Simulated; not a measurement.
# Al₂H₂ (triplet): correlated methods under varied settings at distance Al1–Al2 = 4.258 Å

Aim: run Al₂H₂ (triplet) at one geometry under a spread of methods and options, and see what each costs and gives.

The runs use an electronic-structure code, Gaussian basis; the settings change from run to run.

20 further runs of the same task are left out: 16 that didn't finish, 4 set aside as unsound or not needed.

## Step 1: The geometry

The geometry derives from a PBE0/def2-TZVP stationary point (not a proven minimum). One bond is set to the value named and the two fragments are kept rigid.

4 atoms, charge 0, spin multiplicity 3.

Atoms are counted from 1 here; the program's logs count them from 0.

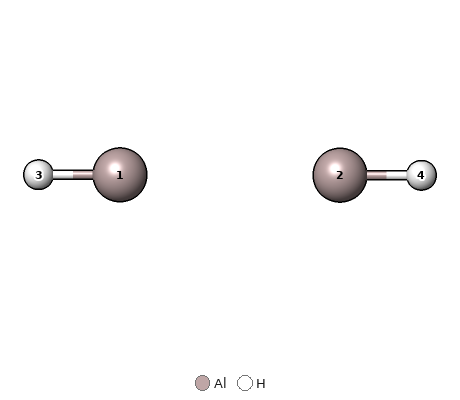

The geometry (aluminium light grey, hydrogen white); atoms are numbered from 1 in the order of the file.

## Step 2: NEVPT2(4,7)/6-31G

Contents of in.yaml:

```yaml
crystal:
  periodic: [false, false, false]
  atoms:
    - {symbol: Al, position_ang: [0.000000, 0.000000, 2.129000]}
    - {symbol: Al, position_ang: [0.000000, 0.000000, -2.129000]}
    - {symbol: H, position_ang: [0.000000, 0.000000, 3.703543]}
    - {symbol: H, position_ang: [0.000000, 0.000000, -3.703543]}
basis:
  gaussian: {orbitals: 6-31G}
magnetization: {spin_polarized: false, initial_magnetization: 2}
correlation: {method: sc_nevpt2, electrons: outside_noble_gas, active_space: {window: {electrons: 4, orbitals: 7}, states: [{multiplicity: 3, weights: [1, 1]}], root: 0}}
scf: {lower_state_search: off}
```

The run is started by

```console
> dft run in.yaml --threads 1 --pin off --events-out ev --progress --plain --max-ram 2393MiB
```

Standard output:

```text
Functional definition: HF
  name "HF"
  cite "Fock, Z. Phys. 61, 126 (1930) doi:10.1007/BF01340294"
  parent pbe
  exchange = exact_x
  correlation = 0
these checks for a lower state are left out or cut short: stability, starts, cluster_reference, orbital_swaps, neighbouring_geometries, increment
591 factors; integrals over basis functions are off by at most 6.1e-8 eV
mean field evaluation 1: about -13190.5927 eV, gradient 5.5e0 eV
mean field evaluation 2: about -13190.5951 eV, gradient 5.5e0 eV
mean field evaluation 4: about -13191.1336 eV, gradient 3.3e-1 eV
mean field evaluation 8: about -13191.1351 eV, gradient 3.9e-3 eV
mean field evaluation 16: about -13191.1351 eV, gradient 9.2e-7 eV
mean field -13192.31494805 eV, -484.8086322684 hartree, gradient 2.6e-6 eV, S^2 2.000000; 0 other end points of the search recorded, 0 dependent functions left out
reference -13192.31494805 eV, -484.8086322684 hartree; 15, 13 occupied and 15, 17 virtual orbitals, 591 factors
state -13192.98199768 eV, -484.8331458902 hartree
state -13192.98199768 eV, -484.8331458902 hartree
state -13192.98199768 eV, -484.8331458902 hartree; corrected -13193.88980209 eV, -484.8665070870 hartree
state -13192.98199768 eV, -484.8331458902 hartree; corrected -13193.88980209 eV, -484.8665070870 hartree
Total energy: -13193.88980209 eV, -484.8665070870 hartree
Checks for a lower state left out: stability, starts, cluster_reference, orbital_swaps, neighbouring_geometries, increment
```

It took 1.1 s on 1 thread of Arm Neoverse N1, shared host.

From the report: 108 determinants; active occupations (of the averaged states) 1.90, 1.00, 0.50, 0.50, 0.05, 0.05, 0.01.

## Step 3: BCCD(T) on UHF/6-31G

Contents of in.yaml:

```yaml
crystal:
  periodic: [false, false, false]
  atoms:
    - {symbol: Al, position_ang: [0.000000, 0.000000, 2.129000]}
    - {symbol: Al, position_ang: [0.000000, 0.000000, -2.129000]}
    - {symbol: H, position_ang: [0.000000, 0.000000, 3.703543]}
    - {symbol: H, position_ang: [0.000000, 0.000000, -3.703543]}
basis:
  gaussian: {orbitals: 6-31G}
magnetization: {spin_polarized: true, initial_magnetization: 2}
hamiltonian: {pseudopotentials: {relativity: scalar}}
correlation: {method: bccd_t, electrons: valence}
scf: {lower_state_search: full}
```

Launched as before.

Standard output:

```text
Functional definition: HF
  name "HF"
  cite "Fock, Z. Phys. 61, 126 (1930) doi:10.1007/BF01340294"
  parent pbe
  exchange = exact_x
  correlation = 0
340 factors; integrals over basis functions are off by at most 1.5e-4 eV
mean field evaluation 1: about -13212.2582 eV, gradient 4.9e0 eV
mean field evaluation 2: about -13212.2612 eV, gradient 4.9e0 eV
mean field evaluation 4: about -13212.8271 eV, gradient 4.7e-1 eV
mean field evaluation 8: about -13212.8352 eV, gradient 3.9e-3 eV
mean field evaluation 16: about -13212.8352 eV, gradient 2.7e-4 eV
mean field evaluation 32: about -13213.9029 eV, gradient 2.3e-1 eV
mean field evaluation 64: about -13213.9122 eV, gradient 8.4e-2 eV
mean field evaluation 96: about -13212.3067 eV, gradient 6.8e-1 eV
mean field evaluation 128: about -13213.9134 eV, gradient 9.6e-3 eV
mean field evaluation 160: about -13213.0808 eV, gradient 3.5e0 eV
mean field evaluation 192: about -13213.9136 eV, gradient 6.8e-7 eV
mean field evaluation 224: about -13213.9136 eV, gradient 4.2e-2 eV
mean field evaluation 256: about -13208.3417 eV, gradient 1.3e1 eV
mean field evaluation 288: about -13213.9135 eV, gradient 5.2e-3 eV
mean field evaluation 320: about -13207.9396 eV, gradient 6.4e0 eV
mean field evaluation 352: about -13212.0255 eV, gradient 4.4e-4 eV
mean field evaluation 384: about -13211.9274 eV, gradient 6.1e-2 eV
mean field evaluation 416: about -13212.1841 eV, gradient 1.2e0 eV
mean field evaluation 448: about -13213.9133 eV, gradient 1.1e-2 eV
mean field evaluation 480: about -13213.8784 eV, gradient 7.6e-1 eV
mean field evaluation 512: about -13211.8382 eV, gradient 2.5e0 eV
mean field evaluation 544: about -13211.9276 eV, gradient 1.6e-2 eV
mean field evaluation 576: about -13212.3183 eV, gradient 6.5e-4 eV
mean field evaluation 608: about -13211.3633 eV, gradient 1.9e-4 eV
mean field evaluation 640: about -13210.5160 eV, gradient 1.7e-4 eV
mean field evaluation 672: about -13210.6008 eV, gradient 3.0e-3 eV
mean field evaluation 704: about -13209.9799 eV, gradient 5.9e-3 eV
mean field evaluation 736: about -13209.9074 eV, gradient 6.1e-3 eV
mean field evaluation 768: about -13213.9134 eV, gradient 7.3e-2 eV
mean field evaluation 800: about -13210.8167 eV, gradient 1.9e0 eV
mean field evaluation 832: about -13211.9860 eV, gradient 9.9e-1 eV
mean field evaluation 864: about -13211.8932 eV, gradient 7.3e-4 eV
mean field evaluation 896: about -13212.0879 eV, gradient 4.5e-1 eV
mean field evaluation 928: about -13212.0255 eV, gradient 2.3e-2 eV
mean field evaluation 960: about -13208.7724 eV, gradient 3.5e0 eV
mean field evaluation 992: about -13210.5825 eV, gradient 1.3e0 eV
mean field evaluation 1024: about -13212.3183 eV, gradient 1.9e-4 eV
mean field evaluation 1056: about -13211.3633 eV, gradient 2.3e-3 eV
mean field evaluation 1088: about -13210.5160 eV, gradient 2.6e-3 eV
mean field evaluation 1120: about -13210.0983 eV, gradient 1.1e-3 eV
mean field evaluation 1152: about -13209.9799 eV, gradient 3.7e-3 eV
mean field evaluation 1184: about -13209.9065 eV, gradient 1.3e-1 eV
mean field evaluation 1216: about -13212.3183 eV, gradient 3.2e-3 eV
mean field evaluation 1248: about -13210.7583 eV, gradient 3.0e-3 eV
mean field evaluation 1280: about -13210.4753 eV, gradient 1.3e0 eV
mean field evaluation 1312: about -13210.0598 eV, gradient 1.3e0 eV
mean field evaluation 1344: about -13209.9787 eV, gradient 1.5e-1 eV
mean field evaluation 1376: about -13209.5511 eV, gradient 3.2e-3 eV
mean field evaluation 1408: about -13209.4841 eV, gradient 4.4e-4 eV
mean field evaluation 1440: about -13211.8819 eV, gradient 6.9e-2 eV
mean field -13213.91385291 eV, -485.6023773820 hartree, gradient 3.4e-6 eV, S^2 2.026589; 29 other end points of the search recorded, 0 dependent functions left out
determinant -13213.91385291 eV, -485.6023773820 hartree, with singles and doubles -13215.91968675 eV, -485.6760904159 hartree
determinant -13212.83520959 eV, -485.5627379711 hartree, with singles and doubles -13215.70612071 eV, -485.6682420089 hartree
determinant -13212.31826976 eV, -485.5437407827 hartree, with singles and doubles -13215.53072692 eV, -485.6617964060 hartree
determinant -13212.09689399 eV, -485.5356053730 hartree, with singles and doubles -13214.07913194 eV, -485.6084512742 hartree
determinant -13212.02554542 eV, -485.5329833617 hartree, with singles and doubles -13213.99821109 eV, -485.6054774879 hartree
determinant -13211.92759511 eV, -485.5293837540 hartree, with singles and doubles -13213.92252954 eV, -485.6026962422 hartree
determinant -13211.89319584 eV, -485.5281196042 hartree, with singles and doubles -13213.88028618 eV, -485.6011438274 hartree
determinant -13211.36331349 eV, -485.5086467872 hartree, with singles and doubles -13215.32840071 eV, -485.6543610549 hartree
determinant -13210.75833142 eV, -485.4864141062 hartree, with singles and doubles -13215.39342856 eV, -485.6567507843 hartree
determinant -13210.60075192 eV, -485.4806231664 hartree, with singles and doubles -13213.89835622 eV, -485.6018078890 hartree
determinant -13210.51604774 eV, -485.4775103450 hartree, with singles and doubles -13213.60100906 eV, -485.5908805827 hartree
determinant -13210.50606654 eV, -485.4771435427 hartree, with singles and doubles -13212.97066366 eV, -485.5677158163 hartree
determinant -13213.91385291 eV, -485.6023773820 hartree, with singles and doubles -13215.92324336 eV, -485.6762211190 hartree
determinant -13212.83520959 eV, -485.5627379711 hartree, with singles and doubles -13215.74497674 eV, -485.6696699414 hartree
determinant -13212.31826976 eV, -485.5437407827 hartree, with singles and doubles -13215.49187965 eV, -485.6603687950 hartree
determinant -13210.75833142 eV, -485.4864141062 hartree, with singles and doubles -13215.40617855 eV, -485.6572193376 hartree
10 core orbitals not correlated: weight in the atoms' cores, before any rotation towards them, 1.000 or more for the frozen orbitals, at most 0.000 for the correlated occupied ones
reference -13213.91385291 eV, -485.6023773820 hartree; 5, 3 occupied and 15, 17 virtual orbitals, 340 factors
second order -1.26254342 eV of doubles, -0.00000000 eV of singles
cycle   1  -2.01452614 eV  change   -5.1e-3 eV  update   6.0e-3
cycle   2  -2.01082550 eV  change    3.7e-3 eV  update   2.9e-3
cycle   3  -2.00920796 eV  change    1.6e-3 eV  update   1.7e-3
cycle   4  -2.00940885 eV  change   -2.0e-4 eV  update   9.3e-4
cycle   5  -2.00973993 eV  change   -3.3e-4 eV  update   5.3e-4
cycle   6  -2.00980748 eV  change   -6.8e-5 eV  update   2.8e-4
cycle   7  -2.00976060 eV  change    4.7e-5 eV  update   1.4e-4
cycle   8  -2.00971722 eV  change    4.3e-5 eV  update   6.2e-5
cycle   9  -2.00970729 eV  change    9.9e-6 eV  update   2.5e-5
cycle  10  -2.00970671 eV  change    5.8e-7 eV  update   1.4e-5
cycle  11  -2.00970776 eV  change   -1.0e-6 eV  update   8.4e-6
perturbative correction -0.02335104 eV, -0.0008581350 hartree
Total energy: -13215.94691172 eV, -485.6770909151 hartree
Relativity: scalar
```

Run time: 7.5 s. Hardware: 1 thread of Arm Neoverse N1, shared host.

From the report: ⟨S²⟩ of the determinant 2.027 (pure triplet: 2.00); correlation -2.0331 eV; largest double amplitude 0.09.

## Step 4: NEVPT4(SD)(4,7)/6-31G

Contents of in.yaml:

```yaml
crystal:
  periodic: [false, false, false]
  atoms:
    - {symbol: Al, position_ang: [0.000000, 0.000000, 2.129000]}
    - {symbol: Al, position_ang: [0.000000, 0.000000, -2.129000]}
    - {symbol: H, position_ang: [0.000000, 0.000000, 3.703543]}
    - {symbol: H, position_ang: [0.000000, 0.000000, -3.703543]}
basis:
  gaussian: {orbitals: 6-31G}
magnetization: {spin_polarized: false, initial_magnetization: 2}
correlation: {method: fic_nevpt4_sd, electrons: outside_noble_gas, active_space: {window: {electrons: 4, orbitals: 7}}}
```

The command is unchanged.

Standard output:

```text
Functional definition: HF
  name "HF"
  cite "Fock, Z. Phys. 61, 126 (1930) doi:10.1007/BF01340294"
  parent pbe
  exchange = exact_x
  correlation = 0
340 factors; integrals over basis functions are off by at most 1.5e-4 eV
mean field evaluation 1: about -13190.5929 eV, gradient 5.5e0 eV
mean field evaluation 2: about -13190.5952 eV, gradient 5.5e0 eV
mean field evaluation 4: about -13191.1336 eV, gradient 3.3e-1 eV
mean field evaluation 8: about -13191.1350 eV, gradient 3.9e-3 eV
mean field evaluation 16: about -13191.1350 eV, gradient 9.5e-7 eV
mean field evaluation 32: about -13191.1350 eV, gradient 1.1e-3 eV
mean field evaluation 64: about -13190.6365 eV, gradient 3.2e-1 eV
mean field evaluation 96: about -13191.1350 eV, gradient 6.9e-5 eV
mean field -13192.31484749 eV, -484.8086285729 hartree, gradient 9.8e-6 eV, S^2 2.000000; 8 other end points of the search recorded, 0 dependent functions left out
reference -13191.13499377 eV, -484.7652697486 hartree; 15, 13 occupied and 15, 17 virtual orbitals, 340 factors
state -13193.00761263 eV, -484.8340872223 hartree
state -13193.00761263 eV, -484.8340872223 hartree; corrected -13194.26584765 eV, -484.8803265066 hartree
Total energy: -13194.26584765 eV, -484.8803265066 hartree
```

It took 5.5 s on 1 thread of Arm Neoverse N1, shared host.

From the report: 128 determinants; active occupations 1.90, 1.00, 1.00, 0.05, 0.05, 0.01, 0.00.

## Step 5: MP2 on UHF/6-31G

Changes to in.yaml since step 4:

```diff
@@ -9,3 +9,4 @@
   gaussian: {orbitals: 6-31G}
-magnetization: {spin_polarized: false, initial_magnetization: 2}
-correlation: {method: fic_nevpt4_sd, electrons: outside_noble_gas, active_space: {window: {electrons: 4, orbitals: 7}}}
+magnetization: {spin_polarized: true, initial_magnetization: 2}
+correlation: {method: mp2, electrons: valence}
+output: {forces: true}
```

The command is unchanged.

Standard output:

```text
Functional definition: HF
  name "HF"
  cite "Fock, Z. Phys. 61, 126 (1930) doi:10.1007/BF01340294"
  parent pbe
  exchange = exact_x
  correlation = 0
340 factors; integrals over basis functions are off by at most 1.5e-4 eV
mean field evaluation 1: about -13190.6841 eV, gradient 4.9e0 eV
mean field evaluation 2: about -13190.6871 eV, gradient 4.9e0 eV
mean field evaluation 4: about -13191.2546 eV, gradient 4.7e-1 eV
mean field evaluation 8: about -13191.2627 eV, gradient 3.9e-3 eV
mean field evaluation 16: about -13191.2627 eV, gradient 2.0e-4 eV
mean field evaluation 32: about -13192.3271 eV, gradient 2.3e-1 eV
mean field evaluation 64: about -13190.7456 eV, gradient 1.7e-2 eV
mean field evaluation 96: about -13192.3371 eV, gradient 1.2e-2 eV
mean field evaluation 128: about -13192.3354 eV, gradient 8.5e-2 eV
mean field evaluation 160: about -13192.3369 eV, gradient 3.8e-5 eV
mean field evaluation 192: about -13192.3369 eV, gradient 4.2e-5 eV
mean field evaluation 224: about -13192.3369 eV, gradient 8.1e-5 eV
mean field -13192.33724136 eV, -484.8094515325 hartree, gradient 2.8e-6 eV, S^2 2.031885; 17 other end points of the search recorded, 0 dependent functions left out
10 core orbitals not correlated: weight in the atoms' cores, before any rotation towards them, 1.000 or more for the frozen orbitals, at most 0.000 for the correlated occupied ones
reference -13192.33724136 eV, -484.8094515325 hartree; 5, 3 occupied and 15, 17 virtual orbitals, 340 factors
second order -1.25899502 eV of doubles, -0.00000000 eV of singles
the calculation of the forces begins
WARN: the results are in doubt because the forces break the atoms' symmetry
Total energy: -13193.59623638 eV, -484.8557187462 hartree
Atom 0 at     0.000000     0.000000     2.129000 Å, force     0.000000     0.099769    -0.804152 eV/Å
Atom 1 at     0.000000     0.000000    -2.129000 Å, force    -0.000000    -0.248181     1.744048 eV/Å
Atom 2 at     0.000000     0.000000     3.703543 Å, force    -0.000000    -0.025804     0.754605 eV/Å
Atom 3 at     0.000000     0.000000    -3.703543 Å, force    -0.000000     0.174217    -1.694501 eV/Å
Dipole moment:     0.000000     0.019085    -0.600035 e Å
In doubt: the forces break the atoms' symmetry
```

Wall time 2.5 s (1 thread of Arm Neoverse N1, shared host).

From the report: ⟨S²⟩ of the determinant 2.032 (pure triplet: 2.00). The program marks this result as in doubt; its last lines say why.

## Step 6: CASCI(6,7)/6-31G

Changes to in.yaml since step 5:

```diff
@@ -9,4 +9,4 @@
   gaussian: {orbitals: 6-31G}
-magnetization: {spin_polarized: true, initial_magnetization: 2}
-correlation: {method: mp2, electrons: valence}
+magnetization: {spin_polarized: false, initial_magnetization: 2}
+correlation: {active_space: {window: {electrons: 6, orbitals: 7}, fixed_orbitals: true}}
 output: {forces: true}
```

Same command.

Standard output:

```text
Functional definition: HF
  name "HF"
  cite "Fock, Z. Phys. 61, 126 (1930) doi:10.1007/BF01340294"
  parent pbe
  exchange = exact_x
  correlation = 0
340 factors; integrals over basis functions are off by at most 1.5e-4 eV
mean field evaluation 1: about -13190.5929 eV, gradient 5.5e0 eV
mean field evaluation 2: about -13190.5952 eV, gradient 5.5e0 eV
mean field evaluation 4: about -13191.1336 eV, gradient 3.3e-1 eV
mean field evaluation 8: about -13191.1350 eV, gradient 3.9e-3 eV
mean field evaluation 16: about -13191.1350 eV, gradient 9.5e-7 eV
mean field evaluation 32: about -13191.1350 eV, gradient 1.1e-3 eV
mean field evaluation 64: about -13190.6365 eV, gradient 3.2e-1 eV
mean field evaluation 96: about -13191.1350 eV, gradient 6.9e-5 eV
mean field -13192.31484749 eV, -484.8086285729 hartree, gradient 9.8e-6 eV, S^2 2.000000; 8 other end points of the search recorded, 0 dependent functions left out
reference -13192.31484749 eV, -484.8086285729 hartree; 15, 13 occupied and 15, 17 virtual orbitals, 340 factors
state -13192.53549561 eV, -484.8167372418 hartree
the calculation of the forces begins
WARN: the results are in doubt because the forces break the atoms' symmetry
Total energy: -13192.53549561 eV, -484.8167372418 hartree
Atom 0 at     0.000000     0.000000     2.129000 Å, force     0.000000    -0.000000    -0.560263 eV/Å
Atom 1 at     0.000000     0.000000    -2.129000 Å, force    -0.000000     0.000000     1.161996 eV/Å
Atom 2 at     0.000000     0.000000     3.703543 Å, force    -0.000000    -0.000000     0.523421 eV/Å
Atom 3 at     0.000000     0.000000    -3.703543 Å, force     0.000000    -0.000000    -1.125154 eV/Å
Dipole moment:     0.000000     0.000000    -0.388478 e Å
In doubt: the forces break the atoms' symmetry
```

Wall time 1.1 s (1 thread of Arm Neoverse N1, shared host).

From the report: 304 determinants; active occupations 2.00, 1.93, 1.02, 0.98, 0.05, 0.02, 0.01. The program marks this result as in doubt; its last lines say why.

## Step 7: NEVPT2(4,4)/6-31G

Changes to in.yaml since step 6:

```diff
@@ -10,3 +10,2 @@
 magnetization: {spin_polarized: false, initial_magnetization: 2}
-correlation: {active_space: {window: {electrons: 6, orbitals: 7}, fixed_orbitals: true}}
-output: {forces: true}
+correlation: {method: sc_nevpt2, electrons: all, active_space: {window: {electrons: 4, orbitals: 4}, states: [{multiplicity: 3, weights: [0.5, 1, 1]}, {multiplicity: 5, weights: [1]}]}}
```

The command is unchanged.

Standard output:

```text
Functional definition: HF
  name "HF"
  cite "Fock, Z. Phys. 61, 126 (1930) doi:10.1007/BF01340294"
  parent pbe
  exchange = exact_x
  correlation = 0
591 factors; integrals over basis functions are off by at most 6.1e-8 eV
mean field evaluation 1: about -13190.5927 eV, gradient 5.5e0 eV
mean field evaluation 2: about -13190.5951 eV, gradient 5.5e0 eV
mean field evaluation 4: about -13191.1336 eV, gradient 3.3e-1 eV
mean field evaluation 8: about -13191.1351 eV, gradient 3.9e-3 eV
mean field evaluation 16: about -13191.1351 eV, gradient 9.2e-7 eV
mean field evaluation 32: about -13191.1339 eV, gradient 4.2e-1 eV
mean field evaluation 64: about -13190.8962 eV, gradient 1.9e0 eV
mean field evaluation 96: about -13191.1351 eV, gradient 5.2e-3 eV
mean field -13192.31494805 eV, -484.8086322684 hartree, gradient 2.6e-6 eV, S^2 2.000000; 8 other end points of the search recorded, 0 dependent functions left out
reference -13191.13508680 eV, -484.7652731674 hartree; 15, 13 occupied and 15, 17 virtual orbitals, 591 factors
state -13192.44843182 eV, -484.8135377066 hartree
state -13192.44843182 eV, -484.8135377065 hartree
state -13191.24146961 eV, -484.7691826635 hartree
state -13192.44843182 eV, -484.8135377066 hartree; corrected -13193.80947190 eV, -484.8635550069 hartree
state -13192.44843182 eV, -484.8135377065 hartree; corrected -13193.80947189 eV, -484.8635550068 hartree
state -13191.24146961 eV, -484.7691826635 hartree; corrected -13192.43237782 eV, -484.8129477332 hartree
state -13191.11911356 eV, -484.7646861618 hartree
state -13191.11911356 eV, -484.7646861618 hartree; corrected -13192.29317837 eV, -484.8078322477 hartree
an earlier search ended where averaged states of different weights were degenerate, so these states were given the mean of their weights and the orbitals were optimised with it
Total energy: -13192.98278973 eV, -484.8331749975 hartree
```

Wall time 5 s (1 thread of Arm Neoverse N1, shared host).

From the report: 16 determinants; active occupations (of the averaged states) 1.34, 1.06, 0.80, 0.80.

(Part 1 of 2 ends here.)
